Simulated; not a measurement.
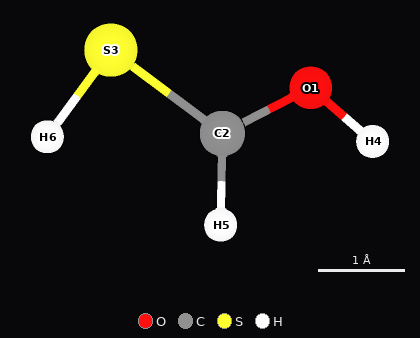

*The structure (ball-and-stick view, seen at a tilt; atoms are numbered from 1 in the order of the input).*

Bond lengths as drawn: C–H 1.09 Å, C–O 1.28 Å, C–S 1.66 Å, H–O 0.97 Å and H–S 1.35 Å.

# CH3OS (charge +1): single-point calculation

The run: single-point calculation of CH3OS, charge +1. Method and program: RKS PBE0-D4/def2-TZVPP.

The geometry is a minimum found at another level. The geometry comes from this level: PBE0-D4/def2-TZVP.

**The input**
```yaml
crystal:
  periodic: [false, false, false]
  atoms:
    - {symbol: O, position_ang: [-0.776904, -0.968781, -0.525483]}
    - {symbol: C, position_ang: [-0.068676, -0.001738, -0.089577]}
    - {symbol: S, position_ang: [0.864984, -0.245196, 1.265444]}
    - {symbol: H, position_ang: [-1.296883, -0.756191, -1.319708]}
    - {symbol: H, position_ang: [-0.080782, 0.961671, -0.600683]}
    - {symbol: H, position_ang: [1.358271, 1.010245, 1.270006]}
basis:
  gaussian: {orbitals: def2-TZVPP}
total_charge: 1
hamiltonian: {xc: pbe0, dispersion: d4}
output: {orbitals: {seedname: orbitals}}
```

Run on 2 threads of Intel Xeon @ 2.50GHz, 11 GiB of memory available, shared host.

Run as:
```bash
dft run in.yaml --threads 2 --pin off --events-out ev --progress --plain --max-ram 4352MiB
```

**The program's output**
```
Functional definition: PBE0
  name "PBE0"
  cite "Adamo & Barone, J. Chem. Phys. 110, 6158 (1999) doi:10.1063/1.478522"
  cite "Perdew, Burke & Ernzerhof, Phys. Rev. Lett. 77, 3865 (1996) doi:10.1103/PhysRevLett.77.3865"
  parent pbe
  parameter a = 0.25
  parameter kappa = 0.804
  parameter beta = 0.06672455060314922
  exchange = (1 - a)*pbe_x(kappa = kappa, mu = beta*pi^2/3) + a*exact_x
  correlation = pbe_c(beta = beta)
823 factors; their error is unknown
mean field evaluation 1: about -13941.0838 eV, gradient 8.3e1 eV
mean field evaluation 2: about -13887.1378 eV, gradient 1.8e2 eV
mean field evaluation 4: about -13953.5554 eV, gradient 2.2e1 eV
mean field evaluation 8: about -13954.4275 eV, gradient 2.0e-1 eV
mean field evaluation 16: about -13954.4418 eV, gradient 3.8e-5 eV
mean field -13954.44178326 eV, -512.8162768746 hartree, gradient 3.8e-5 eV, S^2 0.000000; 0 other end points of the search recorded, 0 dependent functions left out
reference -13954.44180571 eV, -512.8162776995 hartree; 16, 16 occupied and 130, 130 virtual orbitals, 823 factors
Total energy: -13954.50045892 eV, -512.8184331652 hartree
```

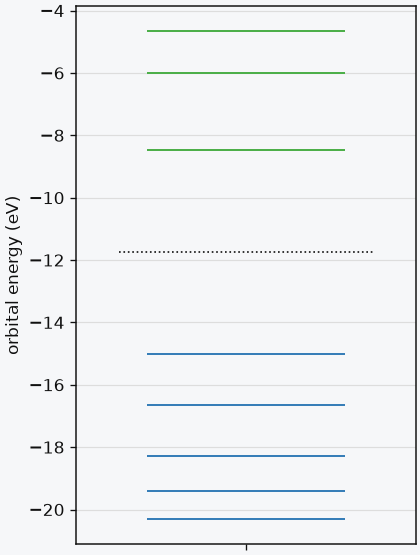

*Orbital energies near the frontier; the dotted line parts filled from empty levels, and levels within 0.02 eV of each other stand side by side.*

Highest filled −15.00 eV, lowest empty −8.46 eV, 6.54 eV apart.

**Results in brief**

| quantity | value |
| --- | --- |
| outcome | converged |
| total energy | −13954.5005 eV |
| mean-field energy | −13954.4418 eV |
| dispersion energy | −0.0587 eV |
| SCF solution under orbital rotations | stable |
| HOMO | −15.00 eV |
| LUMO | −8.46 eV |
| wall time | 1.6 s (CPU time 2.8 s) |
| peak memory | 0.24 GiB |
